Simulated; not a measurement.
# Heat capacity of BaF₂ from its phonons

Frankdicksonite (BaF₂, space group Fm3̄m, No. 225), with a = 6.060 Å. The phonons behind the curve were computed with LDA by density-functional perturbation theory on 4 × 4 × 4 wavevectors (a plane-wave cutoff of 1143 eV and 8 × 8 × 8 k-points).

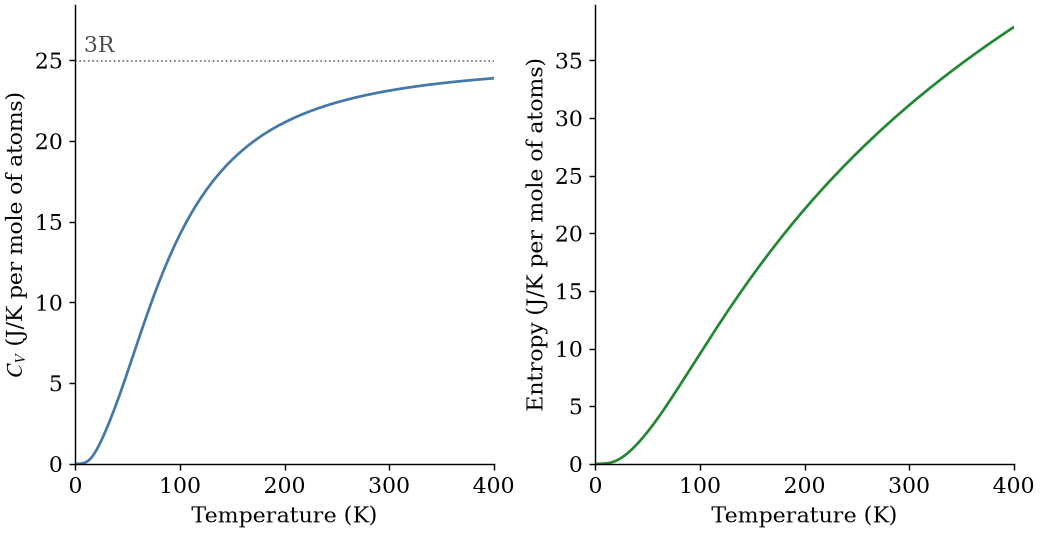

At 300 K the heat capacity is 23.1 J/K per mole of atoms, 93 % of the classical 3R = 24.9. It passes half of the classical value at 88 K. The highest phonon frequency is 349 cm⁻¹, which corresponds to 502 K: far below that temperature the stiffest modes are hardly excited. The vibrational entropy at 300 K is 31.1 J/K per mole of atoms. The calculation is harmonic and at constant volume, so a measured heat capacity at constant pressure lies somewhat higher at high temperature.

Cost of the run (DFPT phonons, LDA, BaF2, 3 atoms, k-mesh 8×8×8, cutoff 1142.9 eV, q-mesh 4×4×4): 6.4 min of wall time on 8 threads of Arm Neoverse N1, shared host.
